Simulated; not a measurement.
**CHSi₂ radical: single points off equilibrium**

A test off equilibrium: a structure displaced at random from a GFN2-xTB minimum is computed at several levels, and each is set against CCSD(T).

The runs use an electronic-structure code, Gaussian basis; single points in def2-TZVPP.

Cores are frozen in the correlated methods. Orbitals are unrestricted.

## (1) Where the work starts

SMILES `C1=[Si][SiH]=1`, 4 atoms, charge 0, spin multiplicity 2.

Atoms are counted from 1 here; the program's logs count them from 0.

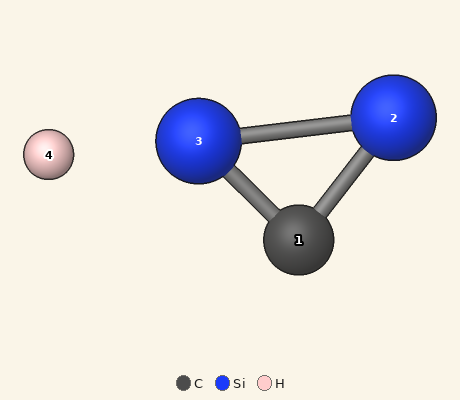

As it starts; carbon dark grey, silicon blue, hydrogen pink; atoms are numbered from 1 in the order of the file.

As a file:

```xyz
4
CHSi2
C    -0.0967   -0.9253    0.6465
Si    1.4269   -0.1678    1.2779
Si   -0.0713    0.3706   -0.3805
H    -1.0918    0.7014   -1.7904
```

## (2) CCSD(T)/def2-TZVPP

run/in.yaml reads:

```yaml
crystal:
  periodic: [false, false, false]
  atoms:
    - {symbol: C, position_ang: [-0.096700, -0.925300, 0.646500]}
    - {symbol: Si, position_ang: [1.426900, -0.167800, 1.277900]}
    - {symbol: Si, position_ang: [-0.071300, 0.370600, -0.380500]}
    - {symbol: H, position_ang: [-1.091800, 0.701400, -1.790400]}
basis:
  gaussian: {orbitals: def2-TZVPP}
magnetization: {spin_polarized: true, initial_magnetization: 1}
correlation: {method: ccsd_t}
scf: {omitted_lower_state_checks: [cluster_reference]}
output: {forces: true}
```

No record of the launch command was kept for these runs.

Log (excerpt; [...] marks lines left out):

```text
Functional definition: HF
  name "HF"
  cite "Fock, Z. Phys. 61, 126 (1930) doi:10.1007/BF01340294"
  parent pbe
[...]
769 factors; integrals over basis functions are off by at most 8.1e-4 eV
[...]
mean field -16766.57440509 eV, -616.1602445949 hartree, gradient 3.4e-6 eV, S^2 0.931380; 5 other end points of the search recorded, 0 dependent functions left out
11 core orbitals not correlated: weight in the atoms' cores, before any rotation towards them, 1.000 or more for the frozen orbitals, at most 0.000 for the correlated occupied ones
reference -16766.57440509 eV, -616.1602445949 hartree; 7, 6 occupied and 111, 112 virtual orbitals, 769 factors
second order -9.02368415 eV of doubles, -0.00000000 eV of singles
cycle   1  -9.34672968 eV  change   -3.2e-1 eV  update   1.2e-1
[...]
cycle  20  -9.96415146 eV  change    5.2e-7 eV  update   4.1e-7
perturbative correction -0.68214560 eV, -0.0250683884 hartree
[...]
Total energy: -16777.22070215 eV, -616.5514887956 hartree
Atom 0 at    -0.096700    -0.925300     0.646500 Å, force     0.782377    -1.693509     2.014924 eV/Å
Atom 1 at     1.426900    -0.167800     1.277900 Å, force    -0.305741    -0.569539     0.261903 eV/Å
Atom 2 at    -0.071300     0.370600    -0.380500 Å, force    -1.862228     2.673974    -4.234974 eV/Å
Atom 3 at    -1.091800     0.701400    -1.790400 Å, force     1.385592    -0.410926     1.958147 eV/Å
Dipole moment:     0.133403     0.232557    -0.066046 e Å
Checks for a lower state left out: cluster_reference
```

Wall time 53 s (4 threads, shared host); peak memory 2.1 GiB.

## (3) PBE0-D4/def2-TZVPP

Changes to run/in.yaml since step 2:

```diff
@@ -10,4 +10,3 @@
 magnetization: {spin_polarized: true, initial_magnetization: 1}
-correlation: {method: ccsd_t}
-scf: {omitted_lower_state_checks: [cluster_reference]}
-output: {forces: true}
+hamiltonian: {xc: pbe0, dispersion: d4}
+output: {forces: true, orbitals: {seedname: orbitals}}
```

The log in run was not kept; the run's report gives a total energy of -16796.131955 eV.

It took 1.9 s on 4 threads, shared host; peak memory 0.26 GiB.

## (4) wB97M-V/def2-TZVPP

Changes to run/in.yaml since step 3:

```diff
@@ -10,3 +10,3 @@
 magnetization: {spin_polarized: true, initial_magnetization: 1}
-hamiltonian: {xc: pbe0, dispersion: d4}
-output: {forces: true, orbitals: {seedname: orbitals}}
+hamiltonian: {xc: {name: wB97M-V}}
+output: {forces: true}
```

Log (excerpt; [...] marks lines left out):

```text
Functional definition: wB97M-V
  name "wB97M-V"
  cite "Mardirossian & Head-Gordon, J. Chem. Phys. 144, 214110 (2016) doi:10.1063/1.4952647"
  cite "Becke, J. Chem. Phys. 107, 8554 (1997) doi:10.1063/1.475007"
  cite "Vydrov & Van Voorhis, J. Chem. Phys. 133, 244103 (2010) doi:10.1063/1.3521275"
  # Of w^i u^j: cxij and so on, Table III.
[...]
  gx(w, u) = 1 - cx + cx01*u + cx10*w
  gss(w, u) = css00 + css04*u^4 + css10*w + css20*w^2 + css43*w^4*u^3
  gos(w, u) = cos00 + cos10*w + (cos20 + cos21*u)*w^2 + (cos60 + cos61*u)*w^6
[...]
      + integral(e_c_pw_mod_opposite_spin*gos(b97_w_opposite, b97_u_opposite)) + vv10(b, c)
821 factors; their error is unknown
164 factors; integrals over basis functions are off by at most 2.6e-5 eV
[...]
mean field -16802.53213585 eV, -617.4816668271 hartree, gradient 2.8e-5 eV, S^2 0.771538; 0 other end points of the search recorded, 0 dependent functions left out
[...]
reference -16802.53217434 eV, -617.4816682415 hartree; 18, 17 occupied and 111, 112 virtual orbitals, 821 factors
Total energy: -16802.53217434 eV, -617.4816682415 hartree
Atom 0 at    -0.096700    -0.925300     0.646500 Å, force     1.193433    -0.993858     1.779096 eV/Å
Atom 1 at     1.426900    -0.167800     1.277900 Å, force    -0.765274    -0.764136     0.047837 eV/Å
Atom 2 at    -0.071300     0.370600    -0.380500 Å, force    -1.843471     2.202106    -3.850841 eV/Å
Atom 3 at    -1.091800     0.701400    -1.790400 Å, force     1.415312    -0.444112     2.023908 eV/Å
Dipole moment:     0.181849     0.263628    -0.048895 e Å
```

Wall time 6.5 s (4 threads, shared host); peak memory 0.39 GiB.

## (5) r2SCAN-D4/def2-TZVPP

Changes to run/in.yaml since step 4:

```diff
@@ -10,3 +10,3 @@
 magnetization: {spin_polarized: true, initial_magnetization: 1}
-hamiltonian: {xc: {name: wB97M-V}}
+hamiltonian: {xc: r2scan, dispersion: d4}
 output: {forces: true}
```

The log in run was not kept; the run's report gives a total energy of -16801.956865 eV.

It took 3.5 s on 4 threads, shared host; peak memory 0.26 GiB.

## (6) PBE-D4/def2-TZVPP

Changes to run/in.yaml since step 5:

```diff
@@ -10,3 +10,3 @@
 magnetization: {spin_polarized: true, initial_magnetization: 1}
-hamiltonian: {xc: r2scan, dispersion: d4}
+hamiltonian: {xc: pbe, dispersion: d4}
 output: {forces: true}
```

Log (excerpt; [...] marks lines left out):

```text
Functional definition: PBE
  name "PBE"
  cite "Perdew, Burke & Ernzerhof, Phys. Rev. Lett. 77, 3865 (1996) doi:10.1103/PhysRevLett.77.3865"
[... 1 set-up line as earlier in the session ...]
[...]
815 factors; their error is unknown
[...]
mean field -16794.79748131 eV, -617.1974235154 hartree, gradient 7.1e-5 eV, S^2 0.762251; 0 other end points of the search recorded, 0 dependent functions left out
[...]
reference -16794.79751416 eV, -617.1974247227 hartree; 18, 17 occupied and 111, 112 virtual orbitals, 815 factors
Total energy: -16794.91492802 eV, -617.2017396026 hartree
Atom 0 at    -0.096700    -0.925300     0.646500 Å, force     0.619419    -1.713246     1.900337 eV/Å
Atom 1 at     1.426900    -0.167800     1.277900 Å, force    -0.225024    -0.450878     0.230936 eV/Å
Atom 2 at    -0.071300     0.370600    -0.380500 Å, force    -1.592547     2.503941    -3.820670 eV/Å
Atom 3 at    -1.091800     0.701400    -1.790400 Å, force     1.198152    -0.339818     1.689398 eV/Å
Dipole moment:     0.112377     0.231518    -0.082312 e Å
```

Wall time 1.2 s (4 threads, shared host); peak memory 0.16 GiB.

## (7) LC-wPBE/def2-TZVPP

Changes to run/in.yaml since step 6:

```diff
@@ -10,3 +10,3 @@
 magnetization: {spin_polarized: true, initial_magnetization: 1}
-hamiltonian: {xc: pbe, dispersion: d4}
+hamiltonian: {xc: {name: LC-wPBE}}
 output: {forces: true}
```

The log in run was not kept; the run's report gives a total energy of -16797.300312 eV.

Run time: 2.3 s. Hardware: 4 threads, shared host; peak memory 0.25 GiB.

## (8) B97M-V/def2-TZVPP

Changes to run/in.yaml since step 7:

```diff
@@ -10,3 +10,3 @@
 magnetization: {spin_polarized: true, initial_magnetization: 1}
-hamiltonian: {xc: {name: LC-wPBE}}
+hamiltonian: {xc: {name: B97M-V}}
 output: {forces: true}
```

The log in run was not kept; the run's report gives a total energy of -16800.155630 eV.

Wall time 6.5 s (4 threads, shared host); peak memory 0.32 GiB.

## (9) The levels compared

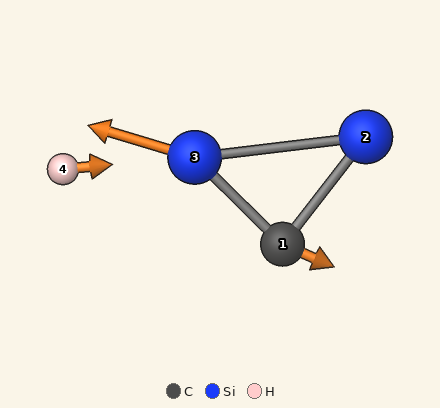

Forces at CCSD(T); the longest arrow is 5.34 eV/Å.

```
   method  RMS force component (eV/Å)  RMS error against CCSD(T) (eV/Å)  angle to CCSD(T) forces (°)  dipole (D)
  CCSD(T)                       1.882                         reference                    reference        1.33
  PBE0-D4                       1.692                             0.253                          5.4        1.32
  wB97M-V                       1.735                             0.340                          9.7        1.56
r2SCAN-D4                       1.689                             0.226                          3.8        1.27
   PBE-D4                       1.709                             0.193                          2.7        1.30
  LC-wPBE                       1.706                             0.529                         16.0        1.40
   B97M-V                       1.588                             0.353                          6.5        1.22
```

Energy less the free neutral atoms in their ground states at the same level (atoms from separate runs):

Differences are taken before rounding.

```
      method                    rung  energy less atoms (kJ/mol)  from CCSD(T) (kJ/mol)
      PBE-D4                     GGA                     -1208.7                 -118.5
   r2SCAN-D4                meta-GGA                     -1168.7                  -78.5
      B97M-V                meta-GGA                     -1189.5                  -99.3
     PBE0-D4                  hybrid                     -1158.1                  -67.9
     LC-wPBE  range-separated hybrid                     -1107.3                  -17.1
     wB97M-V  range-separated hybrid                     -1145.2                  -54.9
Hartree-Fock            wavefunction                      -699.1                 +391.1
         MP2            wavefunction                     -1101.9                  -11.7
        CCSD            wavefunction                     -1042.8                  +47.4
     CCSD(T)            wavefunction                     -1090.2                      0
```

Cost and force error (times from a shared host):

```
   method   time  RMS force error (eV/Å)
  CCSD(T)   53 s                       0
  PBE0-D4  1.9 s                   0.253
  wB97M-V  6.5 s                   0.340
r2SCAN-D4  3.5 s                   0.226
   PBE-D4  1.2 s                   0.193
  LC-wPBE  2.3 s                   0.529
   B97M-V  6.5 s                   0.353
```

## (10) Summary of results

| quantity | value |
| --- | --- |
| energy less free atoms, CCSD(T)/def2-TZVPP | -1090.2 kJ/mol |
| RMS force component | 1.588 to 1.882 eV/Å over the methods |
| RMS force error | PBE0-D4 0.253, wB97M-V 0.340, r2SCAN-D4 0.226, PBE-D4 0.193, LC-wPBE 0.529, B97M-V 0.353 eV/Å |
| HOMO and LUMO, PBE0-D4 | -6.27 and -2.89 eV |
| T1 diagnostic | 0.043 |

**Reading.** Against CCSD(T) the functionals' energies less atoms differ by -118.5 to -17.1 kJ/mol, PBE-D4 by -118.5 kJ/mol. The reference is not at the basis limit: in triple zeta CCSD(T) underbinds, which counts against methods that bind more; the gaps are no ranking. On forces the order runs from PBE-D4 to LC-wPBE. Frozen-core CCSD(T) forces in triple zeta carry basis errors of their own, and this is one geometry, so small gaps rank nothing. The unrestricted reference is spin-contaminated, which hurts MP2 most.
